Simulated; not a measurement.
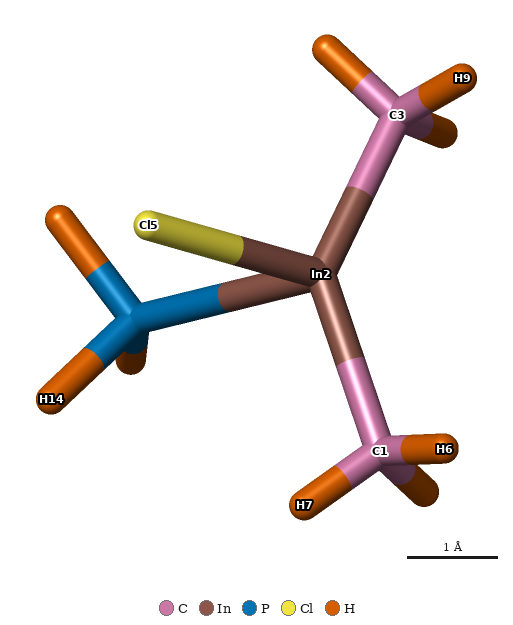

Fig. 1: The input geometry (stick view, seen at a tilt; atoms are numbered from 1 in the order of the input). Sticks mark near contacts. Bond lengths as drawn: Cl–In 2.42 Å, C–H 1.09 Å, C–In 2.14 Å, H–P 1.41 to 1.42 Å and In–P 2.82 Å.

## C₂H₉ClInP: molecular dynamics (part 1 of 2)

- system: C₂H₉ClInP, SMILES [CH3][In-]([CH3])([PH3+])[Cl]
- method: RKS revPBE/def2-SVP

The geometry comes from this level: PBE0-D4/def2-TZVP. Figures and captions count atoms from 1; the log counts them from 0 in places.

**Input**
```yaml
crystal:
  periodic: [false, false, false]
  atoms:
    - {symbol: C, position_ang: [-1.965994, 1.243373, 0.195178]}
    - {symbol: In, position_ang: [0.110942, 0.718698, 0.101681]}
    - {symbol: C, position_ang: [1.724051, 0.491027, 1.495847]}
    - {symbol: P, position_ang: [-0.007615, -1.854881, -1.051004]}
    - {symbol: Cl, position_ang: [0.982607, 1.174429, -2.107401]}
    - {symbol: H, position_ang: [-2.069477, 2.291482, 0.480333]}
    - {symbol: H, position_ang: [-2.415007, 1.104471, -0.788265]}
    - {symbol: H, position_ang: [-2.494614, 0.630943, 0.926969]}
    - {symbol: H, position_ang: [1.996006, 1.464250, 1.907472]}
    - {symbol: H, position_ang: [1.443757, -0.167777, 2.318906]}
    - {symbol: H, position_ang: [2.589700, 0.078406, 0.977705]}
    - {symbol: H, position_ang: [-0.427883, -3.127411, -0.594930]}
    - {symbol: H, position_ang: [1.244694, -2.238778, -1.569910]}
    - {symbol: H, position_ang: [-0.724068, -1.837333, -2.263980]}
basis:
  gaussian: {orbitals: def2-SVP}
hamiltonian: {xc: {name: revPBE}}
md: {timestep: 0.5 fs, n_steps: 20, ensemble: nvt_langevin, temperature: 500, initial_velocities: maxwell_boltzmann, friction: 0.01, seed: 693}
```

Hardware: 4 threads of Arm Neoverse V1, 23 GiB of memory available, shared host.

Launched with:
```bash
dft run in.yaml --threads 4 --pin off --events-out ev --progress --plain --max-ram 11315MiB
```

**Log**
```
Functional definition: revPBE
  name "revPBE"
  cite "Zhang & Yang, Phys. Rev. Lett. 80, 890 (1998) doi:10.1103/PhysRevLett.80.890"
  cite "Perdew, Burke & Ernzerhof, Phys. Rev. Lett. 77, 3865 (1996) doi:10.1103/PhysRevLett.77.3865"
  parameter kappa = 1.245
  parameter beta = 0.06672455060314922
  exchange = pbe_x(kappa = kappa, mu = beta*pi^2/3)
  correlation = pbe_c(beta = beta)
1556 factors; their error is unknown
mean field evaluation 1: about -29179.6982 eV, gradient 7.8e1 eV
mean field evaluation 2: about -29153.5246 eV, gradient 1.1e2 eV
mean field evaluation 4: about -29195.1717 eV, gradient 7.9e0 eV
mean field evaluation 8: about -29195.3651 eV, gradient 1.2e-1 eV
mean field evaluation 16: about -29195.3229 eV, gradient 3.2e-4 eV
mean field -29195.32290047 eV, -1072.9083272916 hartree, gradient 3.4e-5 eV, S^2 0.000000; 0 other end points of the search recorded, 0 dependent functions left out
the calculation of the forces begins
reference -29195.32296494 eV, -1072.9083296609 hartree; 37, 37 occupied and 98, 98 virtual orbitals, 1556 factors
md step     0: t =     0.00 fs  T =   464.3 K  F+E_penalty+E_count = -29195.32290047 eV  E_kin = 0.840190 eV  (28 SCF iters)
these checks for a lower state are left out or cut short: starts, cluster_reference, orbital_swaps, neighbouring_geometries, increment
1556 factors; their error is unknown
mean field -29195.33456249 eV, -1072.9087558628 hartree, gradient 1.5e-5 eV, S^2 0.000000; 0 other end points of the search recorded, 0 dependent functions left out
[... from here on the field's lines of each further geometry are left out, up to the last ...]
md step     1: t =     0.50 fs  T =   483.7 K  F+E_penalty+E_count = -29195.33456249 eV  E_kin = 0.875269 eV  (30 SCF iters)
md step     2: t =     1.00 fs  T =   477.6 K  F+E_penalty+E_count = -29195.32565351 eV  E_kin = 0.864352 eV  (30 SCF iters)
md step     3: t =     1.50 fs  T =   470.2 K  F+E_penalty+E_count = -29195.30049435 eV  E_kin = 0.850817 eV  (30 SCF iters)
md step     4: t =     2.00 fs  T =   459.1 K  F+E_penalty+E_count = -29195.26470355 eV  E_kin = 0.830796 eV  (29 SCF iters)
md step     5: t =     2.50 fs  T =   430.2 K  F+E_penalty+E_count = -29195.22495382 eV  E_kin = 0.778572 eV  (30 SCF iters)
md step     6: t =     3.00 fs  T =   408.0 K  F+E_penalty+E_count = -29195.18913498 eV  E_kin = 0.738264 eV  (30 SCF iters)
md step     7: t =     3.50 fs  T =   379.8 K  F+E_penalty+E_count = -29195.16172526 eV  E_kin = 0.687272 eV  (31 SCF iters)
md step     8: t =     4.00 fs  T =   380.0 K  F+E_penalty+E_count = -29195.14354440 eV  E_kin = 0.687726 eV  (31 SCF iters)
md step     9: t =     4.50 fs  T =   371.6 K  F+E_penalty+E_count = -29195.13662080 eV  E_kin = 0.672442 eV  (30 SCF iters)
md step    10: t =     5.00 fs  T =   405.6 K  F+E_penalty+E_count = -29195.14221238 eV  E_kin = 0.734024 eV  (31 SCF iters)
md step    11: t =     5.50 fs  T =   377.3 K  F+E_penalty+E_count = -29195.15546183 eV  E_kin = 0.682744 eV  (30 SCF iters)
md step    12: t =     6.00 fs  T =   401.8 K  F+E_penalty+E_count = -29195.16854724 eV  E_kin = 0.727182 eV  (30 SCF iters)
md step    13: t =     6.50 fs  T =   401.9 K  F+E_penalty+E_count = -29195.17339266 eV  E_kin = 0.727273 eV  (31 SCF iters)
md step    14: t =     7.00 fs  T =   398.7 K  F+E_penalty+E_count = -29195.16873525 eV  E_kin = 0.721548 eV  (31 SCF iters)
md step    15: t =     7.50 fs  T =   384.6 K  F+E_penalty+E_count = -29195.15590878 eV  E_kin = 0.696008 eV  (31 SCF iters)
md step    16: t =     8.00 fs  T =   400.6 K  F+E_penalty+E_count = -29195.13553344 eV  E_kin = 0.725006 eV  (31 SCF iters)
md step    17: t =     8.50 fs  T =   371.4 K  F+E_penalty+E_count = -29195.11057754 eV  E_kin = 0.672037 eV  (31 SCF iters)
md step    18: t =     9.00 fs  T =   359.9 K  F+E_penalty+E_count = -29195.08836386 eV  E_kin = 0.651263 eV  (30 SCF iters)
md step    19: t =     9.50 fs  T =   342.7 K  F+E_penalty+E_count = -29195.07900435 eV  E_kin = 0.620180 eV  (31 SCF iters)
the calculation of the forces begins
reference -29195.08528969 eV, -1072.8995952564 hartree; 37, 37 occupied and 98, 98 virtual orbitals, 1556 factors
1556 factors; their error is unknown
mean field evaluation 192: about -29195.0852 eV, gradient 1.2e-2 eV
mean field -29195.08522492 eV, -1072.8995928762 hartree, gradient 1.5e-5 eV, S^2 0.000000; 1 other end points of the search recorded, 0 dependent functions left out
the calculation of the forces begins
reference -29195.08528969 eV, -1072.8995952564 hartree; 37, 37 occupied and 98, 98 virtual orbitals, 1556 factors
md step    20: t =    10.00 fs  T =   359.5 K  F+E_penalty+E_count = -29195.08522492 eV  E_kin = 0.650553 eV  (30 SCF iters)
```

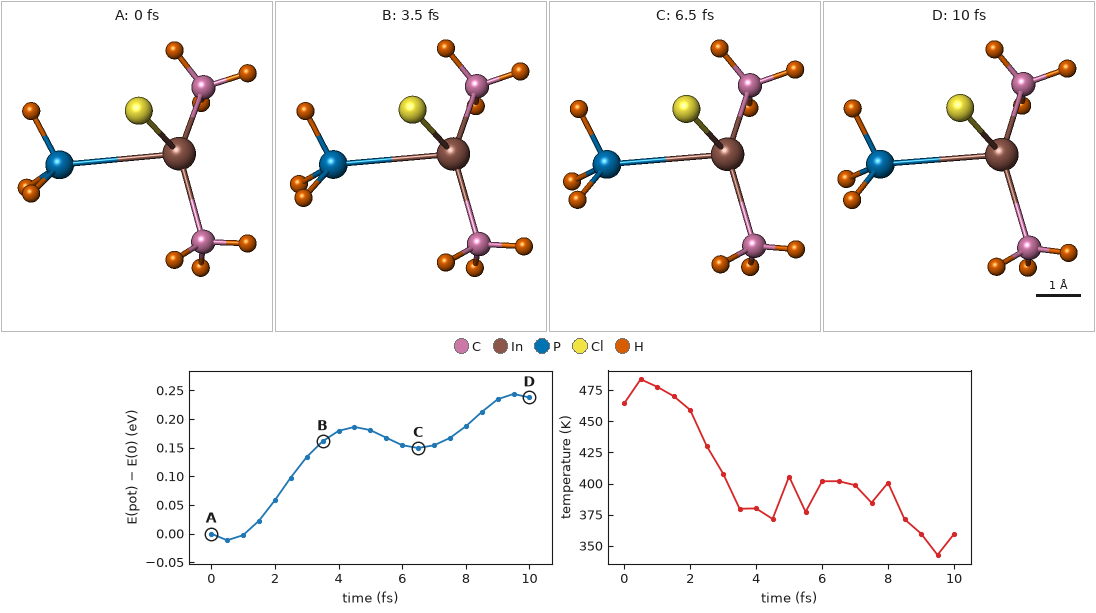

Fig. 2: Frames of the molecular dynamics (ball-and-stick, seen at a tilt) above the curves, on which the letters mark them. The trajectory kept here has 21 frames over 10 fs. The temperature starts at 464 K, ranges from 343 to 484 K and averages 382 K over the second half. The potential energy ends 0.238 eV above its first value. After an unweighted best fit of the last frame on the first, the root-mean-square displacement is 0.14 Å, and H6 has moved furthest (0.28 Å).

```
Total energy: -29195.08528969 eV, -1072.8995952564 hartree
Atom 0 at    -2.109060     1.286540     0.273992 Å, force     1.855574    -0.513491    -0.356727 eV/Å
Atom 1 at     0.088524     0.728975     0.096216 Å, force    -0.345550     0.515053     0.197155 eV/Å
Atom 2 at     1.818812     0.466381     1.461629 Å, force    -1.624940     1.334331     0.253054 eV/Å
Atom 3 at     0.013654    -1.899446    -1.041829 Å, force     1.140841    -0.084835     0.584526 eV/Å
Atom 4 at     1.018312     1.136830    -2.130266 Å, force    -0.013362     0.075821    -0.266793 eV/Å
Atom 5 at    -2.306755     2.339319     0.338224 Å, force     0.018486     1.152094     0.580593 eV/Å
Atom 6 at    -2.573192     0.972495    -0.631368 Å, force    -0.601071    -0.665183    -1.401982 eV/Å
Atom 7 at    -2.477952     0.678593     1.073561 Å, force    -0.641073    -0.359391     1.162306 eV/Å
Atom 8 at     2.116446     1.489649     1.783022 Å, force    -0.193655    -0.200850     0.265996 eV/Å
Atom 9 at     1.415789    -0.149582     2.278658 Å, force     0.475225    -0.157121     0.281509 eV/Å
Atom 10 at     2.626846     0.084022     0.888458 Å, force     1.123601    -1.018552    -0.668800 eV/Å
Atom 11 at    -0.195901    -3.219308    -0.523826 Å, force    -0.060661    -0.100649     0.040862 eV/Å
Atom 12 at     1.294165    -2.169564    -1.699407 Å, force    -0.709205     0.129400     0.171464 eV/Å
Atom 13 at    -0.869056    -1.991953    -2.110907 Å, force    -0.424210    -0.106628    -0.843164 eV/Å
Dipole moment:    -0.305535    -0.733218     0.373106 e Å
```

**Trajectory as extended XYZ (Å, eV, eV/Å), 21 frames, from step=0 to step=20**
```
14
Properties=species:S:1:pos:R:3:forces:R:3 step=0 time_fs=0.0 energy=-29195.32290 temperature=464.3
C    -1.9660    1.2434    0.1952    0.0455  -0.0525   0.0072
In    0.1109    0.7187    0.1017   -0.0368   0.1212   0.1747
C     1.7241    0.4910    1.4958   -0.0553  -0.0321  -0.0283
P    -0.0076   -1.8549   -1.0510   -0.0501   0.3429   0.3402
Cl    0.9826    1.1744   -2.1074    0.1975   0.1233  -0.4890
H    -2.0695    2.2915    0.4803   -0.0431   0.5672   0.1541
H    -2.4150    1.1045   -0.7883   -0.2582  -0.0696  -0.5201
H    -2.4946    0.6309    0.9270   -0.2941  -0.3289   0.3945
H     1.9960    1.4643    1.9075    0.1380   0.5311   0.2149
H     1.4438   -0.1678    2.3189   -0.1441  -0.3572   0.4495
H     2.5897    0.0784    0.9777    0.4739  -0.2219  -0.2610
H    -0.4279   -3.1274   -0.5949   -0.1333  -0.4504   0.1177
H     1.2447   -2.2388   -1.5699    0.3781  -0.1473  -0.1721
H    -0.7241   -1.8373   -2.2640   -0.2179  -0.0257  -0.3823
14
Properties=species:S:1:pos:R:3:forces:R:3 step=1 time_fs=0.5 energy=-29195.33456 temperature=483.7
C    -1.9733    1.2467    0.2000   -0.1776  -0.0603   0.0227
In    0.1102    0.7195    0.1015   -0.0617   0.1559   0.1868
C     1.7294    0.4904    1.4958    0.0231  -0.2253  -0.4862
P    -0.0060   -1.8568   -1.0499   -0.3550   0.3586   0.1370
Cl    0.9849    1.1727   -2.1082    0.1878   0.1194  -0.4798
H    -2.0780    2.3086    0.4725   -0.0397   0.1997   0.1061
H    -2.4230    1.0946   -0.7917   -0.1428  -0.0316  -0.2201
H    -2.4965    0.6196    0.9420   -0.1190  -0.0245   0.1216
H     2.0001    1.4579    1.8977    0.2217   0.8197   0.3397
H     1.4374   -0.1602    2.3128   -0.1474  -0.5105   0.6105
H     2.5948    0.0766    0.9643    0.2799  -0.1688  -0.1071
H    -0.4144   -3.1339   -0.5902   -0.1278  -0.4143   0.1018
H     1.2409   -2.2319   -1.5720    0.4991  -0.1777  -0.2369
H    -0.7391   -1.8421   -2.2707   -0.0407  -0.0404  -0.0960
14
Properties=species:S:1:pos:R:3:forces:R:3 step=2 time_fs=1.0 energy=-29195.32565 temperature=477.6
C    -1.9807    1.2499    0.2048   -0.3797  -0.0494  -0.0020
In    0.1093    0.7202    0.1013   -0.0818   0.1925   0.1973
C     1.7347    0.4898    1.4959    0.1196  -0.3986  -0.8547
P    -0.0044   -1.8587   -1.0489   -0.6402   0.3420  -0.0506
Cl    0.9871    1.1709   -2.1090    0.1785   0.1153  -0.4707
H    -2.0875    2.3261    0.4657   -0.0322  -0.1773   0.0609
H    -2.4309    1.0846   -0.7962   -0.0247   0.0166   0.0984
H    -2.4964    0.6077    0.9573    0.0241   0.2592  -0.1314
H     2.0046    1.4546    1.8882    0.2806   1.0215   0.4284
H     1.4296   -0.1533    2.3096   -0.1210  -0.6025   0.6948
H     2.6011    0.0754    0.9502    0.0627  -0.1101   0.0708
H    -0.4013   -3.1413   -0.5848   -0.1152  -0.3538   0.0750
H     1.2375   -2.2255   -1.5755    0.5990  -0.2012  -0.2918
H    -0.7544   -1.8466   -2.2778    0.1303  -0.0542   0.1757
14
Properties=species:S:1:pos:R:3:forces:R:3 step=3 time_fs=1.5 energy=-29195.30049 temperature=470.2
C    -1.9882    1.2531    0.2097   -0.5367  -0.0100  -0.0880
In    0.1084    0.7208    0.1012   -0.1063   0.2324   0.2031
C     1.7395    0.4889    1.4956    0.2501  -0.5617  -1.1171
P    -0.0028   -1.8604   -1.0478   -0.8676   0.2811  -0.2304
Cl    0.9893    1.1691   -2.1097    0.1690   0.1113  -0.4617
H    -2.0982    2.3431    0.4597   -0.0181  -0.5336   0.0209
H    -2.4390    1.0747   -0.8014    0.0920   0.0710   0.4208
H    -2.4948    0.5977    0.9719    0.1169   0.4860  -0.3317
H     2.0104    1.4534    1.8791    0.3102   1.1281   0.4791
H     1.4208   -0.1479    2.3089   -0.0602  -0.6218   0.6896
H     2.6091    0.0740    0.9353   -0.1889  -0.0397   0.2749
H    -0.3878   -3.1500   -0.5798   -0.0988  -0.2705   0.0411
H     1.2360   -2.2204   -1.5804    0.6456  -0.2065  -0.3254
H    -0.7699   -1.8514   -2.2847    0.2928  -0.0661   0.4248
14
Properties=species:S:1:pos:R:3:forces:R:3 step=4 time_fs=2.0 energy=-29195.26470 temperature=459.1
C    -1.9960    1.2560    0.2146   -0.6552   0.0242  -0.2253
In    0.1074    0.7214    0.1010   -0.1342   0.2743   0.2037
C     1.7442    0.4878    1.4948    0.3750  -0.6681  -1.2657
P    -0.0013   -1.8620   -1.0468   -1.0248   0.1885  -0.3849
Cl    0.9913    1.1673   -2.1106    0.1588   0.1071  -0.4519
H    -2.1101    2.3584    0.4538    0.0001  -0.8369  -0.0030
H    -2.4486    1.0652   -0.8064    0.2074   0.1270   0.7296
H    -2.4928    0.5896    0.9855    0.1718   0.6626  -0.4818
H     2.0185    1.4542    1.8706    0.3063   1.1305   0.4940
H     1.4117   -0.1446    2.3088    0.0217  -0.5853   0.6279
H     2.6175    0.0719    0.9219   -0.4217   0.0215   0.4614
H    -0.3736   -3.1599   -0.5760   -0.0817  -0.1756   0.0063
H     1.2361   -2.2158   -1.5869    0.6428  -0.1956  -0.3389
H    -0.7854   -1.8562   -2.2897    0.4338  -0.0742   0.6286
14
Properties=species:S:1:pos:R:3:forces:R:3 step=5 time_fs=2.5 energy=-29195.22495 temperature=430.2
C    -2.0037    1.2586    0.2197   -0.7375   0.0069  -0.3864
In    0.1065    0.7219    0.1007   -0.1578   0.3146   0.2026
C     1.7487    0.4867    1.4938    0.4526  -0.7269  -1.2872
P     0.0000   -1.8637   -1.0460   -1.1392   0.0905  -0.4957
Cl    0.9932    1.1655   -2.1116    0.1479   0.1026  -0.4413
H    -2.1226    2.3706    0.4465    0.0155  -1.0495   0.0019
H    -2.4590    1.0557   -0.8099    0.3119   0.1783   0.9932
H    -2.4907    0.5823    0.9973    0.2033   0.8062  -0.5907
H     2.0276    1.4565    1.8632    0.2758   1.0530   0.4803
H     1.4016   -0.1426    2.3105    0.1295  -0.4946   0.5022
H     2.6256    0.0699    0.9109   -0.6097   0.0614   0.6134
H    -0.3588   -3.1700   -0.5731   -0.0697  -0.0840  -0.0241
H     1.2360   -2.2120   -1.5941    0.6287  -0.1789  -0.3488
H    -0.8010   -1.8615   -2.2918    0.5486  -0.0796   0.7805
14
Properties=species:S:1:pos:R:3:forces:R:3 step=6 time_fs=3.0 energy=-29195.18914 temperature=408.0
C    -2.0113    1.2610    0.2248   -0.7752  -0.0377  -0.5361
In    0.1054    0.7224    0.1004   -0.1786   0.3503   0.1989
C     1.7532    0.4852    1.4924    0.5122  -0.7027  -1.2123
P     0.0012   -1.8654   -1.0453   -1.1962  -0.0262  -0.5678
Cl    0.9949    1.1637   -2.1129    0.1365   0.0982  -0.4299
H    -2.1350    2.3797    0.4386    0.0296  -1.1825   0.0274
H    -2.4687    1.0474   -0.8114    0.3910   0.2154   1.1897
H    -2.4884    0.5767    1.0078    0.2135   0.9141  -0.6644
H     2.0361    1.4613    1.8571    0.2181   0.8707   0.4294
H     1.3913   -0.1418    2.3129    0.2525  -0.3739   0.3417
H     2.6334    0.0675    0.9014   -0.7666   0.0948   0.7432
H    -0.3438   -3.1805   -0.5692   -0.0569   0.0173  -0.0580
H     1.2373   -2.2087   -1.6013    0.5817  -0.1541  -0.3453
H    -0.8158   -1.8676   -2.2911    0.6383  -0.0838   0.8838
```

Run time: the run behind this (14 atoms in its input) took 41 s on 4 threads of Arm Neoverse V1. The machine was shared with other jobs. The program was a development build.
